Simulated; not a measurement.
# Os: a two-dimensional strain map

Aim: for Os, map the energy over biaxial and axial strain.

Computed with an electronic-structure code (DFT r2SCAN, scalar-relativistic, plane waves, PAW, unless a step's input says otherwise).

## 1. Starting point

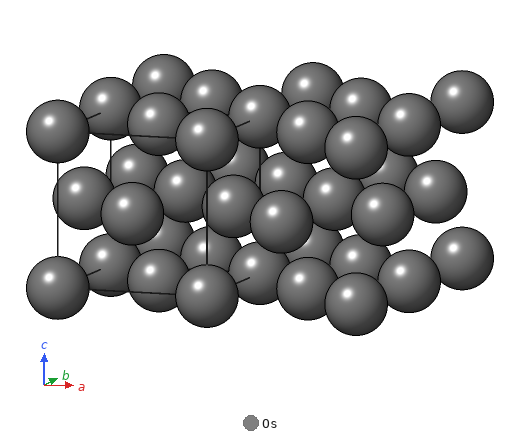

The starting structure, seen slightly off an axis (osmium grey). 2×2×1 cells are drawn. Atoms on the faces are drawn again on the opposite ones. The cell drawn here is the conventional one.

As a file:

```
CELL_PARAMETERS angstrom
0.00000 1.94500 1.94500
1.94500 0.00000 1.94500
1.94500 1.94500 0.00000
ATOMIC_POSITIONS crystal
Os 0.00000 0.00000 0.00000
```

No relaxation comes first: the listed cell is the starting point.

## 2. Zero of energy

The reference gives a free energy of -11397.4454 eV, pressure -16.89 GPa, largest force 0.000 eV/Å and gap on the mesh none (metal). It was computed beforehand with the settings of the runs below.

## 3. Next: a two-dimensional strain map

The cell is strained by p along both x and y and by q along z, with fractional coordinates fixed.

## 4. Point p = -0.080, q = -0.080

input.yaml reads:

```yaml
crystal:
  lattice:
    - [0.0, 1.7894, 1.7894]
    - [1.7894, 0.0, 1.7894]
    - [1.7894, 1.7894, 0.0]
  atoms:
    - { symbol: Os, position: [0.0, 0.0, 0.0] }
basis:
  ecutwfc: 500
kpoints:
  mp_grid: { grid: [20, 20, 20] }
hamiltonian:
  xc: r2scan
scf:
  occupations: { method: gaussian, width: 0.15 }
output:
  forces: true
  stress: true
  eigenvalues: true
```

On the command line:

```bash
$ dft run input.yaml --threads 1 --pin off --max-ram 2560MiB --backend cpu --events-out ev --progress --plain --runs-dir out
```

What it wrote (excerpt; [...] marks lines left out):

```text
Warning: RAYON_NUM_THREADS=1 ignored (pool sized by the plan → 1); use --threads N
[...]
Pseudopotentials: kind: paw
Pseudopotential: Os, paw, valence charge 16, recommended cutoff 500 eV (meta_gga), Os.paw
Functional definition: r2SCAN
[...]
Crystal: 1 atoms, lattice volume = 11.459 Å³
Basis set: ecut = 500 eV, 283 PW (Γ), exchange–correlation on 80×80×80 points (64 copies of the dense FFT grid, shifted against one another)
Bands: 12, of which v1, the nominal top of the filled ones, is band 8 counted from 1 (7 counted from 0)
Symmetry: 48 space group operations
Space group: Fm-3m (ITA 225), of the structure as read, at distance tolerance 2.3e-5 Å
k-points: 256 of 8000
[...]
SCF iter   1: F=—  HF=-11396.507629 eV  |F-HF|=—  |Δ(HF+E_count)|=         —  Δρ=9.58e-3  dr2=2.85e-3  dr2_τ=5.80e-2  ethr=1.77e-3  ⟨swp⟩=5.0  Hψ=16174  notcnv=0
[...]
SCF iter   6: F=-11396.546150 eV  HF=-11396.546150 eV  |F-HF|=1.49e-10  |Δ(HF+E_count)|=   1.11e-8  Δρ=2.08e-6  dr2=1.14e-10  dr2_τ=2.53e-11  ethr=4.97e-11  ⟨swp⟩=2.5  Hψ=10894  notcnv=0
[...]
SCF converged after 6 iterations
Free energy (F): -11396.546150 eV
[...]
E sigma→0 (E₀):  -11396.542369 eV
Entropy (-TS):   -0.007563 eV (-7.563 meV/atom)
Fermi energy:    32.494310 eV
[...]
--- Forces (eV/Å), atoms counted from 1 ---
  atom   1  Os    -0.00000000    -0.00000000    -0.00000000
[...]
--- Stress (GPa, compression-positive) ---
      138.919686       0.000000       0.000000
       -0.000000     138.919686      -0.000000
        0.000000       0.000000     138.919686
  P = ⅓ Tr σ = 138.9197 GPa (1389.197 kbar)
--- Band table (eV; the first three rows and the last of 256) ---
  k-point 0: bands = ["-56.3812", "-14.1778", "-14.1778", "-14.1778", "19.4167", "28.3078", "28.3078", "28.3078", "32.5757", "32.5757", "45.8205", "53.1000"]
[...]
```

Wall time 2.3 s (1 thread of Intel Xeon 6975P-C (Granite Rapids), shared host); peak memory 0.4 GiB.

## 5. At p = -0.080, q = 0.000

Changes to input.yaml since step 4:

```diff
@@ -2,4 +2,4 @@
   lattice:
-    - [0.0, 1.7894, 1.7894]
-    - [1.7894, 0.0, 1.7894]
+    - [0.0, 1.7894, 1.945]
+    - [1.7894, 0.0, 1.945]
     - [1.7894, 1.7894, 0.0]
@@ -19 +19,5 @@
   eigenvalues: true
+  write_density: true
+  write_potential: true
+  elf: true
+  volumetric_format: npy
```

On the command line:

```bash
$ dft run input.yaml --threads 1 --pin off --max-ram 2560MiB --backend cpu --events-out ev --progress --plain --runs-dir out
```

What it wrote (excerpt; [...] marks lines left out):

```text
[...]
SCF converged after 6 iterations
Free energy (F): -11397.081950 eV
[...]
E sigma→0 (E₀):  -11397.078071 eV
Entropy (-TS):   -0.007758 eV (-7.758 meV/atom)
Fermi energy:    29.521311 eV
[...]
--- Forces (eV/Å), atoms counted from 1 ---
  atom   1  Os     0.00000000    -0.00000000    -0.00000000
[...]
--- Stress (GPa, compression-positive) ---
       85.308040       0.000000       0.000000
        0.000000      85.308040      -0.000000
        0.000000      -0.000000      39.493683
  P = ⅓ Tr σ = 70.0366 GPa (700.366 kbar)
--- Band table (eV; the first three rows and the last of 641) ---
  k-point 0: bands = ["-59.1814", "-17.2391", "-17.1572", "-17.1572", "17.1625", "24.8470", "26.3809", "26.3809", "28.4484", "30.5669", "43.2536", "47.7547"]
[...]
```

It took 6.7 s on 1 thread of Intel Xeon 6975P-C (Granite Rapids), shared host; peak memory 0.49 GiB.

Axes a, b and c in the maps are those of this run's conventional cell (a, b, c = 2.531, 2.531, 3.890 Å).

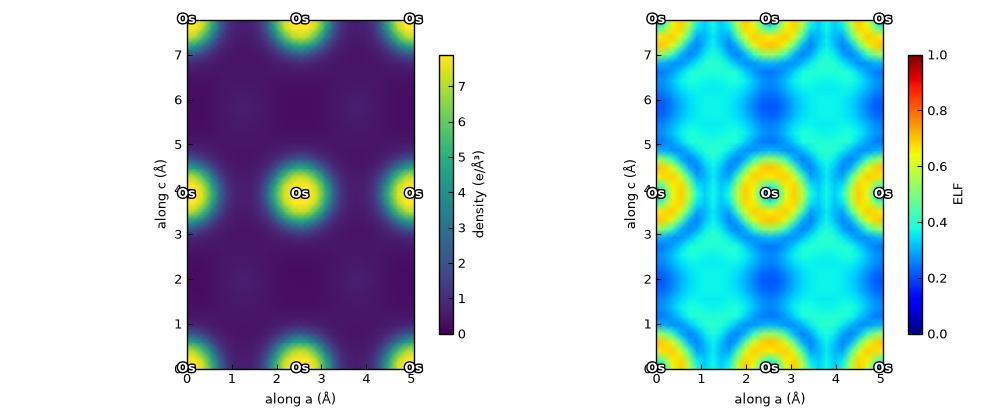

Density (left) and ELF (right) in a lattice plane of the grid's cell (edges 2.53 and 3.89 Å, at 0.000 of the third edge), which holds Os. Only atoms in the plane are labelled. Both are smooth fields of the valence electrons: close to the nuclei they are not physical.

## 6. At p = -0.080, q = 0.080

input.yaml reads:

```yaml
crystal:
  lattice:
    - [0.0, 1.7894, 2.1006]
    - [1.7894, 0.0, 2.1006]
    - [1.7894, 1.7894, 0.0]
  atoms:
    - { symbol: Os, position: [0.0, 0.0, 0.0] }
basis:
  ecutwfc: 500
kpoints:
  mp_grid: { grid: [20, 20, 20] }
hamiltonian:
  xc: r2scan
scf:
  occupations: { method: gaussian, width: 0.15 }
output:
  forces: true
  stress: true
  eigenvalues: true
```

On the command line:

```bash
$ dft run input.yaml --threads 1 --pin off --max-ram 2560MiB --backend cpu --events-out ev --progress --plain --runs-dir out
```

What it wrote (excerpt; [...] marks lines left out):

```text
[...]
SCF converged after 6 iterations
Free energy (F): -11397.114578 eV
[...]
E sigma→0 (E₀):  -11397.110271 eV
Entropy (-TS):   -0.008614 eV (-8.614 meV/atom)
Fermi energy:    27.001632 eV
[...]
--- Forces (eV/Å), atoms counted from 1 ---
  atom   1  Os     0.00000000     0.00000000     0.00000000
[...]
--- Stress (GPa, compression-positive) ---
       53.365349       0.000000       0.000000
        0.000000      53.365349       0.000000
        0.000000       0.000000     -23.247179
  P = ⅓ Tr σ = 27.8278 GPa (278.278 kbar)
--- Band table (eV; the first three rows and the last of 641) ---
  k-point 0: bands = ["-61.5945", "-19.8666", "-19.6681", "-19.6681", "15.2974", "21.9853", "24.7743", "24.7743", "24.9347", "28.6882", "41.2305", "43.6715"]
[...]
```

Wall time 6 s (1 thread of Intel Xeon 6975P-C (Granite Rapids), shared host); peak memory 0.51 GiB.

## 7. At p = 0.000, q = -0.080

Changes to input.yaml since step 6:

```diff
@@ -2,5 +2,5 @@
   lattice:
-    - [0.0, 1.7894, 2.1006]
-    - [1.7894, 0.0, 2.1006]
-    - [1.7894, 1.7894, 0.0]
+    - [0.0, 1.945, 1.7894]
+    - [1.945, 0.0, 1.7894]
+    - [1.945, 1.945, 0.0]
   atoms:
```

On the command line:

```bash
$ dft run input.yaml --threads 1 --pin off --max-ram 2560MiB --backend cpu --events-out ev --progress --plain --runs-dir out
```

What it wrote (excerpt; [...] marks lines left out):

```text
[...]
SCF converged after 6 iterations
Free energy (F): -11397.373591 eV
[...]
E sigma→0 (E₀):  -11397.369388 eV
Entropy (-TS):   -0.008406 eV (-8.406 meV/atom)
Fermi energy:    26.760929 eV
[...]
--- Forces (eV/Å), atoms counted from 1 ---
  atom   1  Os    -0.00000000     0.00000000     0.00000000
[...]
--- Stress (GPa, compression-positive) ---
        7.541753       0.000000       0.000000
        0.000000       7.541753       0.000000
        0.000000       0.000000      42.209583
  P = ⅓ Tr σ = 19.0977 GPa (190.977 kbar)
--- Band table (eV; the first three rows and the last of 641) ---
  k-point 0: bands = ["-61.8095", "-19.9838", "-19.9838", "-19.9531", "15.1268", "23.1087", "23.1087", "24.3641", "25.9022", "27.5132", "40.6962", "45.7743"]
[...]
```

Run time: 6 s. Hardware: 1 thread of Intel Xeon 6975P-C (Granite Rapids), shared host; peak memory 0.5 GiB.

## 8. p = 0.000, q = 0.080

Changes to input.yaml since step 7:

```diff
@@ -2,4 +2,4 @@
   lattice:
-    - [0.0, 1.945, 1.7894]
-    - [1.945, 0.0, 1.7894]
+    - [0.0, 1.945, 2.1006]
+    - [1.945, 0.0, 2.1006]
     - [1.945, 1.945, 0.0]
```

On the command line:

```bash
$ dft run input.yaml --threads 1 --pin off --max-ram 2560MiB --backend cpu --events-out ev --progress --plain --runs-dir out
```

What it wrote (excerpt; [...] marks lines left out):

```text
[...]
SCF converged after 6 iterations
Free energy (F): -11397.186260 eV
[...]
E sigma→0 (E₀):  -11397.180993 eV
Entropy (-TS):   -0.010533 eV (-10.533 meV/atom)
Fermi energy:    21.987057 eV
[...]
--- Forces (eV/Å), atoms counted from 1 ---
  atom   1  Os     0.00000000    -0.00000000     0.00000000
[...]
--- Stress (GPa, compression-positive) ---
      -30.038307       0.000000      -0.000000
        0.000000     -30.038307      -0.000000
       -0.000000      -0.000000     -51.277365
  P = ⅓ Tr σ = -37.1180 GPa (-371.180 kbar)
--- Band table (eV; the first three rows and the last of 641) ---
  k-point 0: bands = ["-66.3979", "-24.7919", "-24.7469", "-24.7469", "11.7606", "18.7075", "19.7804", "19.7804", "21.2520", "22.6081", "36.1475", "39.9748"]
[...]
```

It took 8.5 s on 1 thread of Intel Xeon 6975P-C (Granite Rapids), shared host; peak memory 0.53 GiB.

## 9. At p = 0.080, q = -0.080

Changes to input.yaml since step 8:

```diff
@@ -2,5 +2,5 @@
   lattice:
-    - [0.0, 1.945, 2.1006]
-    - [1.945, 0.0, 2.1006]
-    - [1.945, 1.945, 0.0]
+    - [0.0, 2.1006, 1.7894]
+    - [2.1006, 0.0, 1.7894]
+    - [2.1006, 2.1006, 0.0]
   atoms:
```

On the command line:

```bash
$ dft run input.yaml --threads 1 --pin off --max-ram 2560MiB --backend cpu --events-out ev --progress --plain --runs-dir out
```

What it wrote (excerpt; [...] marks lines left out):

```text
[...]
SCF converged after 6 iterations
Free energy (F): -11397.025936 eV
[...]
E sigma→0 (E₀):  -11397.020380 eV
Entropy (-TS):   -0.011113 eV (-11.113 meV/atom)
Fermi energy:    22.241570 eV
[...]
--- Forces (eV/Å), atoms counted from 1 ---
  atom   1  Os     0.00000000    -0.00000000     0.00000000
[...]
--- Stress (GPa, compression-positive) ---
      -47.430195       0.000000      -0.000000
        0.000000     -47.430195      -0.000000
       -0.000000      -0.000000      -3.944404
  P = ⅓ Tr σ = -32.9349 GPa (-329.349 kbar)
--- Band table (eV; the first three rows and the last of 641) ---
  k-point 0: bands = ["-66.1847", "-24.5585", "-24.5585", "-24.5221", "11.8874", "19.1113", "19.1113", "20.8140", "20.9851", "23.0291", "36.6977", "40.0348"]
[...]
```

Wall time 6.5 s (1 thread of Intel Xeon 6975P-C (Granite Rapids), shared host); peak memory 0.54 GiB.

## 10. Point p = 0.080, q = 0.000

Changes to input.yaml since step 9:

```diff
@@ -2,4 +2,4 @@
   lattice:
-    - [0.0, 2.1006, 1.7894]
-    - [2.1006, 0.0, 1.7894]
+    - [0.0, 2.1006, 1.945]
+    - [2.1006, 0.0, 1.945]
     - [2.1006, 2.1006, 0.0]
```

On the command line:

```bash
$ dft run input.yaml --threads 1 --pin off --max-ram 2560MiB --backend cpu --events-out ev --progress --plain --runs-dir out
```

What it wrote (excerpt; [...] marks lines left out):

```text
[...]
SCF converged after 6 iterations
Free energy (F): -11396.830734 eV
[...]
E sigma→0 (E₀):  -11396.824758 eV
Entropy (-TS):   -0.011953 eV (-11.953 meV/atom)
Fermi energy:    19.938342 eV
[...]
--- Forces (eV/Å), atoms counted from 1 ---
  atom   1  Os     0.00000000    -0.00000000    -0.00000000
[...]
--- Stress (GPa, compression-positive) ---
      -56.532602       0.000000      -0.000000
        0.000000     -56.532602      -0.000000
       -0.000000      -0.000000     -39.107895
  P = ⅓ Tr σ = -50.7244 GPa (-507.244 kbar)
--- Band table (eV; the first three rows and the last of 641) ---
  k-point 0: bands = ["-68.3690", "-26.8065", "-26.8065", "-26.7859", "10.3631", "17.3598", "17.3598", "18.2428", "19.3270", "20.3871", "34.1580", "38.3220"]
[...]
```

Wall time 7.1 s (1 thread of Intel Xeon 6975P-C (Granite Rapids), shared host); peak memory 0.54 GiB.

## 11. At p = 0.080, q = 0.080

Changes to input.yaml since step 10:

```diff
@@ -2,4 +2,4 @@
   lattice:
-    - [0.0, 2.1006, 1.945]
-    - [2.1006, 0.0, 1.945]
+    - [0.0, 2.1006, 2.1006]
+    - [2.1006, 0.0, 2.1006]
     - [2.1006, 2.1006, 0.0]
```

On the command line:

```bash
$ dft run input.yaml --threads 1 --pin off --max-ram 2560MiB --backend cpu --events-out ev --progress --plain --runs-dir out
```

What it wrote (excerpt; [...] marks lines left out):

```text
Warning: RAYON_NUM_THREADS=1 ignored (pool sized by the plan → 1); use --threads N
[...]
[... 3 set-up lines as earlier in the session ...]
[...]
Crystal: 1 atoms, lattice volume = 18.538 Å³
Basis set: ecut = 500 eV, 459 PW (Γ), exchange–correlation on 96×96×96 points (64 copies of the dense FFT grid, shifted against one another)
Bands: 12, of which v1, the nominal top of the filled ones, is band 8 counted from 1 (7 counted from 0)
[... 1 set-up line as earlier in the session ...]
Space group: Fm-3m (ITA 225), of the structure as read, at distance tolerance 2.6e-5 Å
k-points: 256 of 8000
[...]
SCF iter   1: F=—  HF=-11396.388544 eV  |F-HF|=—  |Δ(HF+E_count)|=         —  Δρ=6.68e-3  dr2=1.68e-3  dr2_τ=7.71e-3  ethr=1.77e-3  ⟨swp⟩=4.9  Hψ=16975  notcnv=0
[...]
SCF iter   6: F=-11396.399483 eV  HF=-11396.399483 eV  |F-HF|=5.91e-9  |Δ(HF+E_count)|=   6.62e-7  Δρ=1.10e-5  dr2=1.71e-8  dr2_τ=4.44e-9  ethr=6.25e-10  ⟨swp⟩=5.8  Hψ=13703  notcnv=0
[...]
SCF converged after 6 iterations
Free energy (F): -11396.399483 eV
[...]
E sigma→0 (E₀):  -11396.391855 eV
Entropy (-TS):   -0.015257 eV (-15.257 meV/atom)
Fermi energy:    18.024420 eV
[...]
--- Forces (eV/Å), atoms counted from 1 ---
  atom   1  Os    -0.00000000    -0.00000000     0.00000000
[...]
--- Stress (GPa, compression-positive) ---
      -58.885288      -0.000000      -0.000000
        0.000000     -58.885288      -0.000000
        0.000000       0.000000     -58.885288
  P = ⅓ Tr σ = -58.8853 GPa (-588.853 kbar)
--- Band table (eV; the first three rows and the last of 256) ---
  k-point 0: bands = ["-70.2058", "-28.6887", "-28.6887", "-28.6887", "9.0888", "15.9645", "15.9645", "15.9645", "17.9759", "17.9759", "32.1718", "36.7097"]
[...]
```

Run time: 3.4 s. Hardware: 1 thread of Intel Xeon 6975P-C (Granite Rapids), shared host; peak memory 0.46 GiB.

## 12. p = -0.080, q = -0.040

Changes to input.yaml since step 11:

```diff
@@ -2,5 +2,5 @@
   lattice:
-    - [0.0, 2.1006, 2.1006]
-    - [2.1006, 0.0, 2.1006]
-    - [2.1006, 2.1006, 0.0]
+    - [0.0, 1.7894, 1.8672]
+    - [1.7894, 0.0, 1.8672]
+    - [1.7894, 1.7894, 0.0]
   atoms:
```

On the command line:

```bash
$ dft run input.yaml --threads 1 --pin off --max-ram 2560MiB --backend cpu --events-out ev --progress --plain --runs-dir out
```

What it wrote (excerpt; [...] marks lines left out):

```text
[...]
SCF converged after 6 iterations
Free energy (F): -11396.891432 eV
[...]
E sigma→0 (E₀):  -11396.887444 eV
Entropy (-TS):   -0.007975 eV (-7.975 meV/atom)
Fermi energy:    30.950581 eV
[...]
--- Forces (eV/Å), atoms counted from 1 ---
  atom   1  Os     0.00000000     0.00000000    -0.00000000
[...]
--- Stress (GPa, compression-positive) ---
      108.257950       0.000000       0.000000
        0.000000     108.257950       0.000000
        0.000000       0.000000      84.738384
  P = ⅓ Tr σ = 100.4181 GPa (1004.181 kbar)
--- Band table (eV; the first three rows and the last of 641) ---
  k-point 0: bands = ["-57.8329", "-15.7654", "-15.7328", "-15.7328", "18.2344", "26.4917", "27.2959", "27.2959", "30.4379", "31.5556", "44.4559", "50.2323"]
[...]
```

Run time: 5.2 s. Hardware: 1 thread of Intel Xeon 6975P-C (Granite Rapids), shared host; peak memory 0.47 GiB.

## 13. At p = -0.080, q = 0.040

Changes to input.yaml since step 12:

```diff
@@ -2,4 +2,4 @@
   lattice:
-    - [0.0, 1.7894, 1.8672]
-    - [1.7894, 0.0, 1.8672]
+    - [0.0, 1.7894, 2.0228]
+    - [1.7894, 0.0, 2.0228]
     - [1.7894, 1.7894, 0.0]
```

On the command line:

```bash
$ dft run input.yaml --threads 1 --pin off --max-ram 2560MiB --backend cpu --events-out ev --progress --plain --runs-dir out
```

What it wrote (excerpt; [...] marks lines left out):

```text
[...]
SCF converged after 6 iterations
Free energy (F): -11397.146780 eV
[...]
E sigma→0 (E₀):  -11397.142605 eV
Entropy (-TS):   -0.008351 eV (-8.351 meV/atom)
Fermi energy:    28.210182 eV
[...]
--- Forces (eV/Å), atoms counted from 1 ---
  atom   1  Os     0.00000000     0.00000000     0.00000000
[...]
--- Stress (GPa, compression-positive) ---
       67.489531       0.000000       0.000000
        0.000000      67.489531       0.000000
        0.000000      -0.000000       3.697982
  P = ⅓ Tr σ = 46.2257 GPa (462.257 kbar)
--- Band table (eV; the first three rows and the last of 641) ---
  k-point 0: bands = ["-60.4304", "-18.6014", "-18.4628", "-18.4628", "16.1878", "23.3518", "25.5463", "25.5463", "26.6157", "29.6121", "42.1856", "45.5896"]
[...]
```

It took 5.4 s on 1 thread of Intel Xeon 6975P-C (Granite Rapids), shared host; peak memory 0.48 GiB.

## 14. Point p = -0.040, q = -0.080

Changes to input.yaml since step 13:

```diff
@@ -2,5 +2,5 @@
   lattice:
-    - [0.0, 1.7894, 2.0228]
-    - [1.7894, 0.0, 2.0228]
-    - [1.7894, 1.7894, 0.0]
+    - [0.0, 1.8672, 1.7894]
+    - [1.8672, 0.0, 1.7894]
+    - [1.8672, 1.8672, 0.0]
   atoms:
```

On the command line:

```bash
$ dft run input.yaml --threads 1 --pin off --max-ram 2560MiB --backend cpu --events-out ev --progress --plain --runs-dir out
```

What it wrote (excerpt; [...] marks lines left out):

```text
[...]
SCF converged after 6 iterations
Free energy (F): -11397.161765 eV
[...]
E sigma→0 (E₀):  -11397.157515 eV
Entropy (-TS):   -0.008502 eV (-8.502 meV/atom)
Fermi energy:    29.459913 eV
[...]
--- Forces (eV/Å), atoms counted from 1 ---
  atom   1  Os     0.00000000     0.00000000    -0.00000000
[...]
--- Stress (GPa, compression-positive) ---
       60.382909       0.000000       0.000000
        0.000000      60.382909      -0.000000
        0.000000       0.000000      81.097573
  P = ⅓ Tr σ = 67.2878 GPa (672.878 kbar)
--- Band table (eV; the first three rows and the last of 641) ---
  k-point 0: bands = ["-59.2394", "-17.2562", "-17.2562", "-17.2383", "17.1135", "25.5305", "25.5305", "26.2579", "29.0075", "29.9789", "43.0932", "49.2067"]
[...]
```

It took 5.6 s on 1 thread of Intel Xeon 6975P-C (Granite Rapids), shared host; peak memory 0.48 GiB.

## 15. p = -0.040, q = 0.000

Changes to input.yaml since step 14:

```diff
@@ -2,4 +2,4 @@
   lattice:
-    - [0.0, 1.8672, 1.7894]
-    - [1.8672, 0.0, 1.7894]
+    - [0.0, 1.8672, 1.945]
+    - [1.8672, 0.0, 1.945]
     - [1.8672, 1.8672, 0.0]
```

On the command line:

```bash
$ dft run input.yaml --threads 1 --pin off --max-ram 2560MiB --backend cpu --events-out ev --progress --plain --runs-dir out
```

What it wrote (excerpt; [...] marks lines left out):

```text
[...]
SCF converged after 6 iterations
Free energy (F): -11397.437606 eV
[...]
E sigma→0 (E₀):  -11397.433063 eV
Entropy (-TS):   -0.009085 eV (-9.085 meV/atom)
Fermi energy:    26.697370 eV
[...]
--- Forces (eV/Å), atoms counted from 1 ---
  atom   1  Os     0.00000000    -0.00000000    -0.00000000
[...]
--- Stress (GPa, compression-positive) ---
       22.601688       0.000000       0.000000
        0.000000      22.601688       0.000000
        0.000000       0.000000       6.493951
  P = ⅓ Tr σ = 17.2324 GPa (172.324 kbar)
--- Band table (eV; the first three rows and the last of 641) ---
  k-point 0: bands = ["-61.8737", "-20.0555", "-20.0330", "-20.0330", "15.0843", "22.9796", "23.6533", "23.6533", "26.2673", "27.1575", "40.5349", "45.7684"]
[...]
```

Wall time 5.5 s (1 thread of Intel Xeon 6975P-C (Granite Rapids), shared host); peak memory 0.5 GiB.

## 16. Point p = -0.040, q = 0.080

Changes to input.yaml since step 15:

```diff
@@ -2,4 +2,4 @@
   lattice:
-    - [0.0, 1.8672, 1.945]
-    - [1.8672, 0.0, 1.945]
+    - [0.0, 1.8672, 2.1006]
+    - [1.8672, 0.0, 2.1006]
     - [1.8672, 1.8672, 0.0]
```

On the command line:

```bash
$ dft run input.yaml --threads 1 --pin off --max-ram 2560MiB --backend cpu --events-out ev --progress --plain --runs-dir out
```

What it wrote (excerpt; [...] marks lines left out):

```text
Warning: RAYON_NUM_THREADS=1 ignored (pool sized by the plan → 1); use --threads N
[...]
[... 3 set-up lines as earlier in the session ...]
[...]
Crystal: 1 atoms, lattice volume = 14.647 Å³
Basis set: ecut = 500 eV, 371 PW (Γ), exchange–correlation on 96×96×80 points (64 copies of the dense FFT grid, shifted against one another)
Bands: 12, of which v1, the nominal top of the filled ones, is band 8 counted from 1 (7 counted from 0)
Symmetry: 16 space group operations
Space group: I4/mmm (ITA 139), of the structure as read, at distance tolerance 2.4e-5 Å
k-points: 641 of 8000
[...]
SCF iter   1: F=—  HF=-11397.288706 eV  |F-HF|=—  |Δ(HF+E_count)|=         —  Δρ=1.02e-2  dr2=5.08e-3  dr2_τ=1.72e-2  ethr=1.77e-3  ⟨swp⟩=5.0  Hψ=40487  notcnv=0
[...]
SCF iter   6: F=-11397.305736 eV  HF=-11397.305736 eV  |F-HF|=5.36e-9  |Δ(HF+E_count)|=   2.82e-7  Δρ=6.66e-6  dr2=2.46e-9  dr2_τ=4.54e-10  ethr=5.56e-10  ⟨swp⟩=2.8  Hψ=29711  notcnv=0
[...]
SCF converged after 6 iterations
Free energy (F): -11397.305736 eV
[...]
E sigma→0 (E₀):  -11397.301012 eV
Entropy (-TS):   -0.009448 eV (-9.448 meV/atom)
Fermi energy:    24.341399 eV
[...]
--- Forces (eV/Å), atoms counted from 1 ---
  atom   1  Os     0.00000000    -0.00000000     0.00000000
[...]
--- Stress (GPa, compression-positive) ---
        2.124377       0.000000      -0.000000
        0.000000       2.124377      -0.000000
       -0.000000      -0.000000     -41.167966
  P = ⅓ Tr σ = -12.3064 GPa (-123.064 kbar)
--- Band table (eV; the first three rows and the last of 641) ---
  k-point 0: bands = ["-64.1312", "-22.4726", "-22.3686", "-22.3686", "13.3991", "20.2731", "22.1056", "22.1056", "23.0424", "25.4379", "38.5277", "41.7413"]
[...]
```

It took 6.8 s on 1 thread of Intel Xeon 6975P-C (Granite Rapids), shared host; peak memory 0.49 GiB.

(Continued in part 2 of 2.)
